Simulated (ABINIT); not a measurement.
# Band structure of Rb₂Te

Rb₂Te, cubic, space group Fm3̄m (No. 225), a = 8.562 Å. These bands were calculated in ABINIT with the LDA functional (a plane-wave cutoff of 1061 eV). Dots are the computed points. Zero is the top of the valence band.

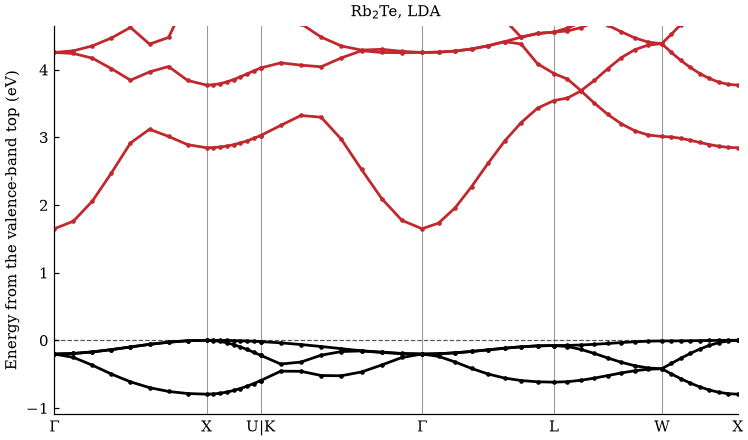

Along this path the valence-band top lies at X and the conduction-band bottom at Γ. The gap between them is 1.65 eV and indirect; the smallest vertical gap is 1.85 eV, at Γ. The uppermost set of filled bands, three in number, spans 0.8 eV on these lines. Gaps from LDA tend to fall short of measured ones, often by a third or more. No spin–orbit coupling is included, which for Te changes the bands noticeably. The structure is taken as given: this run doesn't tell whether it is the form that the compound takes at room conditions.

```
point  highest filled (eV)  lowest empty (eV)  difference (eV)
    Γ                −0.20               1.65             1.85
    X                 0.00               2.84             2.84
    U                −0.02               3.03             3.04
    K                −0.02               3.03             3.04
    L                −0.08               3.54             3.62
    W                −0.01               3.01             3.02
```

Wall times in the study that this comes from, which may hold more runs than are used here (ABINIT, LDA, Rb2Te, 3 atoms, cutoff 39 Ha), all on 4 MPI ranks of Intel Xeon 6975P-C (Granite Rapids), shared host:

| run | k-mesh | wall time |
| --- | --- | --- |
| SCF | 4×4×4 | 29 s |
| bands | – | 1.7 min |

Each time is that of one step. Some steps read the files of earlier runs, which need not all be listed here.
